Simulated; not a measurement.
Run report: TiSi2, single-point calculation

The run: single-point calculation of TiSi2 (Fddd, 6 atoms in the cell). Method and program: DFT, LDA, paw_fr, spin-orbit coupling.

The structure derives from a Materials Project entry. Figures and captions count atoms from 1; the log counts them from 0 in places.

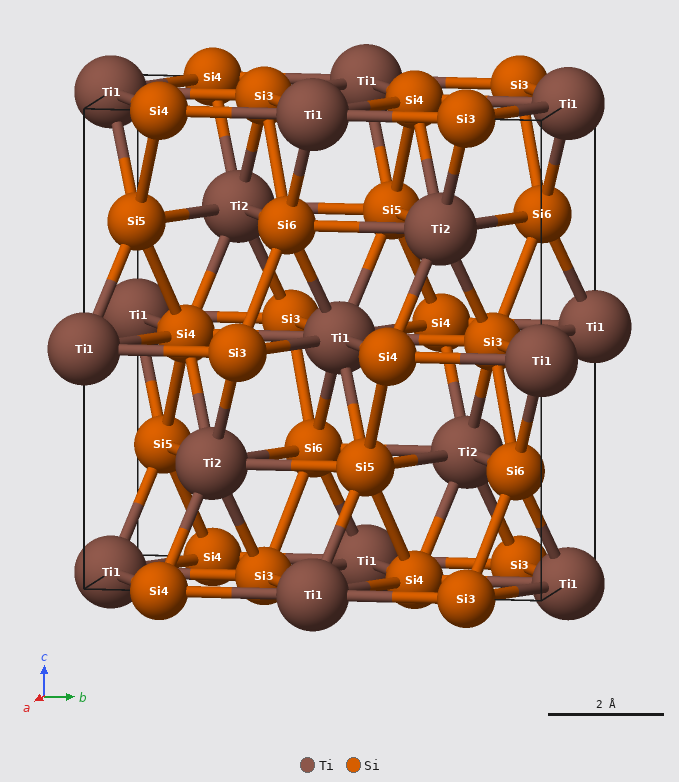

Fig. 1: The input geometry (ball-and-stick view of the cell 4 times as large as that of the calculation, set on its symmetry axes, seen slightly off an axis; atoms are numbered from 1 in the order of the input). An atom can appear more than once, as a periodic image.

The input
```yaml
crystal:
  lattice:
    - [0.0, 4.0634105742, 4.2169839548]
    - [2.3642440644, 0.0, 4.2169839548]
    - [2.3642440644, 4.0634105742, 0.0]
  atoms:
    - { symbol: Ti, position: [0.5, 0.5, 0.5], spin: 0.2, spin_axis: [0, 0, 1] }
    - { symbol: Ti, position: [0.75, 0.75, 0.75], spin: 0.2, spin_axis: [0, 0, 1] }
    - { symbol: Si, position: [0.8356473651, 0.1643526349, 0.8356473651], spin: 0.2, spin_axis: [0, 0, 1] }
    - { symbol: Si, position: [0.1643526349, 0.8356473651, 0.1643526349], spin: 0.2, spin_axis: [0, 0, 1] }
    - { symbol: Si, position: [0.0856473651, 0.4143526349, 0.0856473651], spin: 0.2, spin_axis: [0, 0, 1] }
    - { symbol: Si, position: [0.4143526349, 0.0856473651, 0.4143526349], spin: 0.2, spin_axis: [0, 0, 1] }
basis:
  ecutwfc: 420
kpoints:
  mp_grid: { grid: [10, 10, 10] }
hamiltonian:
  xc: lda
  pseudopotentials: { kind: paw_fr }
scf:
  occupations: { method: gaussian, width: 0.1 }
output:
  forces: true
  eigenvalues: true
  stress: true
magnetization:
  noncollinear: true
  spin_orbit: true
```

Launched with:
```bash
dft run input.yaml --threads 8 --pin off --max-ram 28672MiB --backend cpu --events-out ev --progress --plain --runs-dir out
```

Output
```
Warning: output.stress: scf.convergence.dr2_threshold = 1e-7 eV (the SCF's general default) is looser than the 6e-10 eV advised for a printed stress (1e-10 eV for each atom of the cell: 6). What an SCF threshold leaves in a stress goes as its square root, and in the free energy as the threshold itself, and one threshold admits the most on a small cell: of the crystals measured, under no hybrid functional and no lock of the moments, on runs that ended without the residual-converged pass, on stresses that held no estimate of that error, the worst erred by over 100 MPa in a component at 1e-7 eV an atom and by under 5 at 1e-10. Set scf.convergence.dr2_threshold to 6e-10 eV or tighter. The threshold is an SCF's pass mark: one that does not reach it within its budget of iterations ends unconverged, or closes short of it on a stop that the run arms, and scf.convergence.dr2_threshold's page says what that costs each kind of run
Engine: dft, x86_64-unknown-linux-gnu
Pseudopotentials: kind: paw_fr
Pseudopotential: Ti, paw_fr, valence charge 12, recommended cutoff 420 eV (normal), Ti.paw#standard-fr
Pseudopotential: Si, paw_fr, valence charge 4, recommended cutoff 420 eV (normal), Si.paw#standard-fr
Functional definition: SPW92
  exchange = slater_x
  correlation = pw_c
Crystal: 6 atoms, lattice volume = 81.024 Å³
Basis set: ecut = 420 eV, 1565 PW (Γ)
Bands: 52, of which v1, the nominal top of the filled ones, is band 40 counted from 1 (39 counted from 0)
Symmetry: 4 space group operations + 4 with time reversal
Magnetic group: BNS 70.530 (UNI 628), of the structure as read, at distance tolerance 4.3e-5 Å
k-points: 171 of 1000 (time reversal used)
Projection manifold: j_resolved (fully-relativistic pseudo-atomic orbitals)
Non-local potential: Ti, projectors of the file, l = 0: 3, l = 1: 4, l = 2: 6, l = 3: 2
Non-local potential: Si, projectors of the file, l = 0: 2, l = 1: 4, l = 2: 4
PAW form: soft (Blöchl's): semilocal exchange-correlation on the pseudo side does not see the compensation charge
PAW frozen core: Ti, regenerated for the run's functional, and the local potential with it (the file was generated under x = pbe(κ = 0.804, μ = 0.2195149727645171), c = pbe(β = 0.06672455060314922))
PAW frozen core: Si, regenerated for the run's functional, and the local potential with it (the file was generated under x = pbe(κ = 0.804, μ = 0.2195149727645171), c = pbe(β = 0.06672455060314922))
PAW one-centre angular grid: Ti, 590 points (default); XC on 64 Gauss nodes
PAW one-centre angular grid: Si, 110 points (default); XC on 64 Gauss nodes
Initial density: superposition of atomic densities (chi_scale 0.1, normalization cell)
Starting moments: Σ|m| = 1.2 μB on 6 of 6 sites
Initial wavefunctions: pseudopotential atomic-orbital guess
Functional: x = slater, c = lda
iter 1 solved again at ethr=2.87e-3 eV; its pass at ethr=3.10e-3 eV (dr2=1.15e0 eV) is discarded
SCF iter   1: F=—  HF=-7339.781104 eV  |F-HF|=—  |Δ(HF+E_count)|=         —  Δρ=3.65e-2  dr2=1.15e0  dr2_m=6.21e-2  ethr=2.87e-3  |M|=1.64e-1 ∫|m|=1.64e-1 μB  |m|>n=0.0e0 m-floor=0.0e0 τ_xc=4.9e-35  β_m=0.30  ⟨swp⟩=1.1  Hψ=55414  notcnv=0
preconditioner: auto → Kerker (q_TF=auto, 2.425 Å⁻¹)  [metal: Δε(μ)=0.009 eV  Ē_g=6.603 eV  σ=0.100 eV  W_gap=0.05  n_scr=16 (ndim 8)  ℏωp=20.2 eV  f_vac=0.000  D(μ)=1.99/eV (n_scr^D=12)]
spin=Noncollinear: Kerker preconditioning applied to the charge; magnetization (m_x, m_y, m_z) channels mix plain (no charge-response kernel on spin).
SCF iter   2: F=—  HF=-7339.601832 eV  |F-HF|=—  |Δ(HF+E_count)|=   1.79e-1  Δρ=2.66e-2  dr2=6.94e-1  dr2_m=3.38e-2  ethr=2.87e-3  |M|=1.24e-1 ∫|m|=1.24e-1 μB  |m|>n=0.0e0 m-floor=0.0e0 τ_xc=5.6e-22  β_m=0.30  ⟨swp⟩=2.1  Hψ=11237  notcnv=0  defer=6
SCF iter   3: F=—  HF=-7339.367846 eV  |F-HF|=—  |Δ(HF+E_count)|=   2.34e-1  Δρ=9.82e-3  dr2=7.79e-2  dr2_m=1.79e-2  ethr=1.73e-3  |M|=9.83e-2 ∫|m|=9.83e-2 μB  |m|>n=0.0e0 m-floor=0.0e0 τ_xc=6.3e-22  β_m=0.30  ⟨swp⟩=3.1  Hψ=16925  notcnv=0  defer=10
SCF iter   4: F=—  HF=-7339.353279 eV  |F-HF|=—  |Δ(HF+E_count)|=   1.46e-2  Δρ=7.35e-3  dr2=2.45e-3  dr2_m=1.00e-2  ethr=1.95e-4  |M|=7.50e-2 ∫|m|=7.50e-2 μB  |m|>n=0.0e0 m-floor=0.0e0 τ_xc=5.4e-22  β_m=0.30  ⟨swp⟩=2.1  Hψ=14666  notcnv=0  defer=455
SCF iter   5: F=—  HF=-7339.356279 eV  |F-HF|=—  |Δ(HF+E_count)|=   3.00e-3  Δρ=5.53e-3  dr2=9.45e-4  dr2_m=5.67e-3  ethr=6.13e-6  |M|=5.68e-2 ∫|m|=5.68e-2 μB  |m|>n=0.0e0 m-floor=0.0e0 τ_xc=4.0e-22  β_m=0.30  ⟨swp⟩=1.7  Hψ=10579  notcnv=0  defer=469
SCF iter   6: F=—  HF=-7339.357759 eV  |F-HF|=—  |Δ(HF+E_count)|=   1.48e-3  Δρ=4.16e-3  dr2=2.92e-5  dr2_m=3.22e-3  ethr=2.36e-6  |M|=4.31e-2 ∫|m|=4.31e-2 μB  |m|>n=0.0e0 m-floor=0.0e0 τ_xc=2.8e-22  β_m=0.30  ⟨swp⟩=2.0  Hψ=14624  notcnv=0  defer=469
SCF iter   7: F=—  HF=-7339.358726 eV  |F-HF|=—  |Δ(HF+E_count)|=   9.67e-4  Δρ=3.14e-3  dr2=1.17e-5  dr2_m=1.84e-3  ethr=7.31e-8  |M|=3.27e-2 ∫|m|=3.27e-2 μB  |m|>n=0.0e0 m-floor=0.0e0 τ_xc=1.9e-22  β_m=0.30  ⟨swp⟩=3.0  Hψ=15726  notcnv=0  defer=490
Mixer restart at iter 7: flushing history
spin-set hold released at iteration 7 (site moments contracting): the magnetisation degrees of freedom join the quasi-Newton model from the next iteration; the mixer history was flushed
SCF iter   8: F=—  HF=-7339.359297 eV  |F-HF|=—  |Δ(HF+E_count)|=   5.71e-4  Δρ=2.38e-3  dr2=6.43e-6  dr2_m=1.05e-3  ethr=2.93e-8  |M|=2.49e-2 ∫|m|=2.49e-2 μB  |m|>n=0.0e0 m-floor=0.0e0 τ_xc=1.2e-22  β_m=0.65  ⟨swp⟩=3.0  Hψ=14861  notcnv=0  defer=490
SCF iter   9: F=—  HF=-7339.360024 eV  |F-HF|=—  |Δ(HF+E_count)|=   7.27e-4  Δρ=1.15e-4  dr2=2.17e-7  dr2_m=2.47e-6  ethr=1.61e-8  |M|=4.93e-4 ∫|m|=2.57e-3 μB  |m|>n=0.0e0 m-floor=0.0e0 τ_xc=2.2e-24  β_m=0.82  ⟨swp⟩=2.0  Hψ=14855  notcnv=0  defer=490
SCF iter  10: F=—  HF=-7339.360027 eV  |F-HF|=—  |Δ(HF+E_count)|=   2.89e-6  Δρ=4.31e-5  dr2=1.61e-7  dr2_m=3.45e-7  ethr=2.50e-10  |M|=1.98e-4 ∫|m|=9.59e-4 μB  |m|>n=0.0e0 m-floor=0.0e0 τ_xc=2.4e-25  β_m=0.91  ⟨swp⟩=10.8  Hψ=40057  notcnv=0
SCF iter  11: F=—  HF=-7339.360027 eV  |F-HF|=—  |Δ(HF+E_count)|=   4.90e-7  Δρ=2.28e-5  dr2=5.45e-7  dr2_m=7.89e-9  ethr=4.02e-10  |M|=2.47e-5 ∫|m|=1.44e-4 μB  |m|>n=0.0e0 m-floor=0.0e0 τ_xc=2.2e-27  β_m=0.71  ⟨swp⟩=3.0  Hψ=15423  notcnv=0
SCF iter  12: F=—  HF=-7339.360027 eV  |F-HF|=—  |Δ(HF+E_count)|=   1.00e-7  Δρ=1.92e-6  dr2=2.24e-10  dr2_m=6.83e-10  ethr=2.50e-10  |M|=6.80e-6 ∫|m|=2.93e-5 μB  |m|>n=0.0e0 m-floor=0.0e0 τ_xc=8.9e-28  β_m=0.82  ⟨swp⟩=3.8  Hψ=34302  notcnv=0
SCF iter  13: F=-7339.360027 eV  HF=-7339.360027 eV  |F-HF|=6.37e-12  |Δ(HF+E_count)|=  9.99e-10  Δρ=2.84e-7  dr2=3.10e-11  dr2_m=1.50e-11  ethr=1.00e-12  |M|=1.24e-6 ∫|m|=4.02e-6 μB  |m|>n=0.0e0 m-floor=0.0e0 τ_xc=1.2e-30  ⟨swp⟩=2.5  Hψ=16733  notcnv=0
WARN: the starting moments were not kept: the SCF closed with an absolute magnetisation of 4.0e-6 μB, where they sum to 1.2 μB in size (6 sites). That is at most 0.1 of that sum. Measured as dr2_m measures the in/out step, that magnetisation stands 8.9e-13 eV from none, at or under the dr2_threshold of 1.0e-7 eV: it is no larger than a step whose dr2_m would equal this threshold. The system may hold no moment; this SCF shows only that its start led to no more than that. To try another start: raise the starting moments (crystal.atoms[].spin, magnetization.per_species, magnetization.initial_magnetization, or on a non-collinear deck that types none of these the spinor_matrix: blocks that start its atoms; where the total moment is fixed, keep their sum and leave initial_magnetization as it is; typed ones take the place of any that the run laid by itself, positive ones on a crystal's lanthanoids without a Hubbard term where scf.initial_density.shell_occupations: [] is typed) or, if the notice of its spin-set hold's release reads "site moments contracting" or "site moments show no strong build", lengthen the hold (scf.mixing.spin_hold: { on: { confirm: 4 } }). Each may lead to a state that holds a moment. A second SCF, from the converged charge density, with the starting moments and any scf.initial_density.shell_occupations laid on it anew, would have followed, and was not run: the deck does not ask for one (magnetization.retry_lost_moments is false, the default). To let it run, set magnetization.retry_lost_moments: true and run the deck again, where that key's refused combinations let it; where memory then withholds it, that run's warning says so.
SCF 1 converged in 13 iterations: F = -7339.360027 eV  dr2 = 3.10e-11
  greatest PAW one-centre occupation: 0.999 electrons in one spin orbital (limit 2), on the Ti atom at site 1 (counted from 0), in its partial waves of l = 0
```

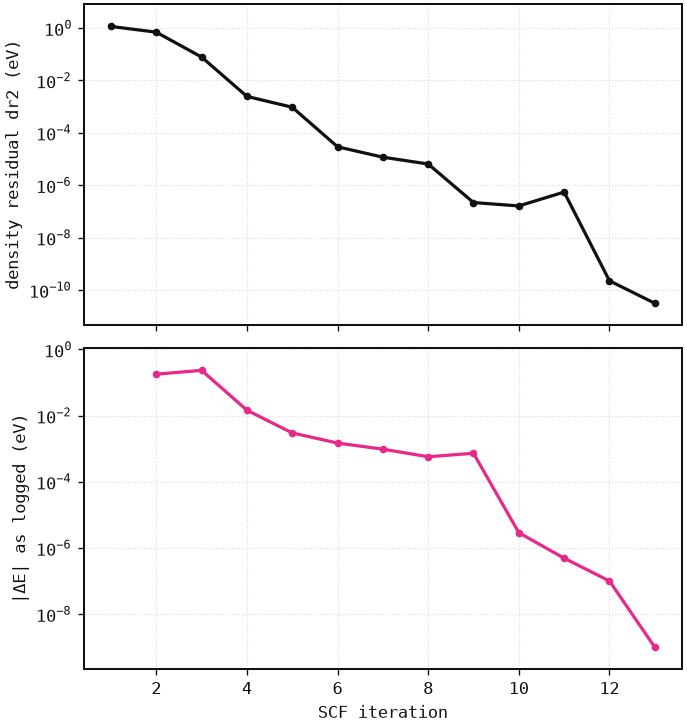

Fig. 2: Convergence of the self-consistent field: density residual dr2 and size of the energy change against the SCF iteration. The residual comes down, with one marked jump up, by a factor of about 3, at step 11.

```
SCF converged after 13 iterations
Magnetization: |M| = 0.0000 μB,  M = (+0.0000, -0.0000, -0.0000) μB
Absolute magnetization: 0.0000 μB (∫|m|, with the PAW one-centre terms)
  site 0: m = (-0.0000, -0.0000, +0.0000) μB, |m| = 0.0000 μB  (R = 1.04 Å)
  site 1: m = (+0.0000, -0.0000, +0.0000) μB, |m| = 0.0000 μB  (R = 1.04 Å)
  site 2: m = (-0.0000, +0.0000, -0.0000) μB, |m| = 0.0000 μB  (R = 1.03 Å)
  site 3: m = (+0.0000, +0.0000, -0.0000) μB, |m| = 0.0000 μB  (R = 1.03 Å)
  site 4: m = (+0.0000, +0.0000, -0.0000) μB, |m| = 0.0000 μB  (R = 1.03 Å)
  site 5: m = (-0.0000, +0.0000, -0.0000) μB, |m| = 0.0000 μB  (R = 1.03 Å)
Free energy (F): -7339.360027 eV
Harris-Foulkes:  -7339.360027 eV  (|F-HF|=6.37e-12)
Internal energy: -7339.349590 eV  (E = F + TS)
E sigma→0 (E₀):  -7339.354808 eV
Entropy (-TS):   -0.010438 eV (-1.740 meV/atom)
Fermi energy:    12.876213 eV
--- Per-component energies (eV) ---
  E_band       = -197.191994
  E_kinetic    = 725.487164
  E_local      = -2002.916002  (includes V_loc(G=0)·N_el)
  E_nonlocal   = 130.103057
  E_hartree    = 875.761769
  E_xc         = -422.843271
  E_vxc        = -445.253271  (∫ρ·V_xc dr)
  E_paw        = -3943.277804  (= ΣΔE_a)
  E_vpaw       = -356.136385  (= ΣTr[D̂ρ^β])
  E_aug_tail   = 0.000214  (compensation charges beyond the density's cutoff)
  E_ewald      = -2702.656251
  E_core_change = 0.991533  (= ΣΔE_core)
  E_smearing   = -0.010438  (= −TS)
  E_closure    = -0.000000  (closes the sum)
  Σ components = -7339.360027   (vs F -7339.360027, Δ=0.00e0)
--- Forces (eV/Å), atoms counted from 1 ---
  atom   1  Ti     0.00000000    -0.00000000     0.00000000
  atom   2  Ti    -0.00000000     0.00000000    -0.00000000
  atom   3  Si     0.00000000     0.00015491    -0.00000000
  atom   4  Si    -0.00000000    -0.00015491    -0.00000000
  atom   5  Si     0.00000000     0.00015491     0.00000000
  atom   6  Si    -0.00000000    -0.00015491     0.00000000
  max |Σ_I F_I| component: 1.67e-16 eV/Å
--- Stress (GPa, compression-positive) ---
       -0.021188       0.000000      -0.000000
        0.000000      -0.022286       0.000000
       -0.000000       0.000000      -0.021307
  P = ⅓ Tr σ = -0.0216 GPa (-0.216 kbar)
--- Band table (eV; the first three rows and the last of 171) ---
  k-point 0: bands = ["-42.6568", "-42.6568", "-42.6212", "-42.6212", "-19.7839", "-19.7839", "-19.6857", "-19.6857", "-19.1622", "-19.1622", "-19.0949", "-19.0949", "-19.0390", "-19.0390", "-19.0163", "-19.0163", "0.1479", "0.1479", "6.0696", "6.0696", "7.1977", "7.1977", "7.4200", "7.4200", "7.8294", "7.8294", "9.0366", "9.0366", "9.1545", "9.1545", "10.3638", "10.3638", "10.5793", "10.5793", "10.9123", "10.9123", "11.1661", "11.1661", "11.5234", "11.5234", "11.9188", "11.9188", "14.9953", "14.9953", "16.1379", "16.1379", "16.4166", "16.4166", "16.4332", "16.4332", "16.4849", "16.4849"]
  k-point 1: bands = ["-42.6561", "-42.6561", "-42.6219", "-42.6219", "-19.7825", "-19.7825", "-19.6883", "-19.6883", "-19.1605", "-19.1605", "-19.0954", "-19.0954", "-19.0399", "-19.0399", "-19.0175", "-19.0175", "0.2569", "0.2569", "5.9356", "5.9356", "6.6583", "6.6583", "7.3319", "7.3319", "8.1347", "8.1347", "9.1042", "9.1042", "9.3343", "9.3343", "10.3024", "10.3024", "10.5443", "10.5443", "10.8524", "10.8524", "11.5180", "11.5180", "11.5468", "11.5468", "11.8999", "11.8999", "14.8873", "14.8873", "16.0883", "16.0883", "16.1545", "16.1545", "16.3986", "16.3986", "16.5197", "16.5197"]
  k-point 2: bands = ["-42.6542", "-42.6542", "-42.6237", "-42.6237", "-19.7784", "-19.7784", "-19.6953", "-19.6953", "-19.1560", "-19.1560", "-19.0962", "-19.0962", "-19.0437", "-19.0437", "-19.0194", "-19.0194", "0.5773", "0.5773", "5.6034", "5.6034", "5.8096", "5.8096", "7.2588", "7.2588", "8.1489", "8.1489", "9.0245", "9.0245", "9.8725", "9.8725", "9.9630", "9.9630", "10.9609", "10.9609", "11.0959", "11.0959", "11.6939", "11.6939", "11.7310", "11.7310", "12.1746", "12.1746", "14.5771", "14.5771", "15.7809", "15.7809", "15.8677", "15.8677", "16.0469", "16.0469", "16.1446", "16.1446"]
  k-point 170: bands = ["-42.6388", "-42.6388", "-42.6388", "-42.6388", "-19.7382", "-19.7382", "-19.7382", "-19.7382", "-19.1142", "-19.1142", "-19.1142", "-19.1142", "-19.0456", "-19.0456", "-19.0456", "-19.0456", "2.1230", "2.1230", "2.1230", "2.1230", "7.8647", "7.8647", "7.8647", "7.8647", "8.0080", "8.0080", "8.0080", "8.0080", "9.8814", "9.8814", "9.8814", "9.8814", "11.3474", "11.3474", "11.3474", "11.3474", "11.8647", "11.8647", "11.8647", "11.8647", "13.6684", "13.6684", "13.6684", "13.6684", "16.2460", "16.2460", "16.2460", "16.2460", "16.4797", "16.4797", "16.4797", "16.4797"]
```

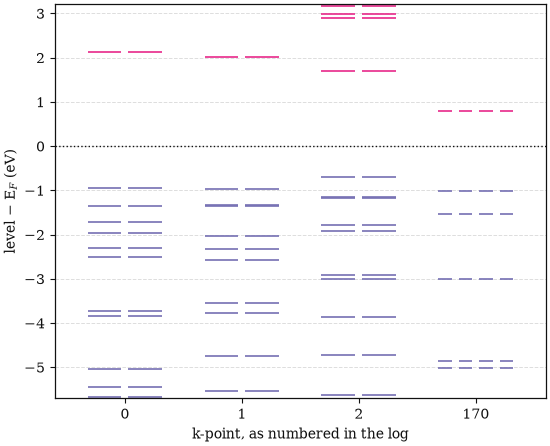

Fig. 3: Kohn–Sham levels near the Fermi level (dotted) at the few k-points that the log prints; levels within 0.02 eV of each other stand side by side. The system is metallic on the full mesh.

Summary

| quantity | value |
| --- | --- |
| outcome | converged |
| space group (tolerance 0.01 Å) | Fddd (70) |
| electrons treated | 40 |
| free energy | −7339.3600 eV |
| Fermi energy | 12.876 eV |
| gap on the k-point mesh | none (metallic) |
| net moment of the cell | 0.00 μB |
| integrated absolute moment | 0.00 μB |
| pressure | −0.02 GPa |
| largest force (length of the vector) | under 0.001 eV/Å |
| hardware | 8 threads of Intel Xeon (Granite Rapids), 32 GiB of memory available, shared host |
| wall time | 21 s (CPU time 2.7 min) |
| peak memory | 1.9 GiB |

Settings chosen away from the usual ones: magnetization set to {"spin_polarized": true}; hamiltonian.pseudopotentials set to {"kind": "paw_fr"}; magnetization set to {"noncollinear": true, "spin_orbit": true} (from {"spin_polarized": true}). Warnings of the run: some starting moments were not kept; the SCF threshold is looser than advised for the printed stress.
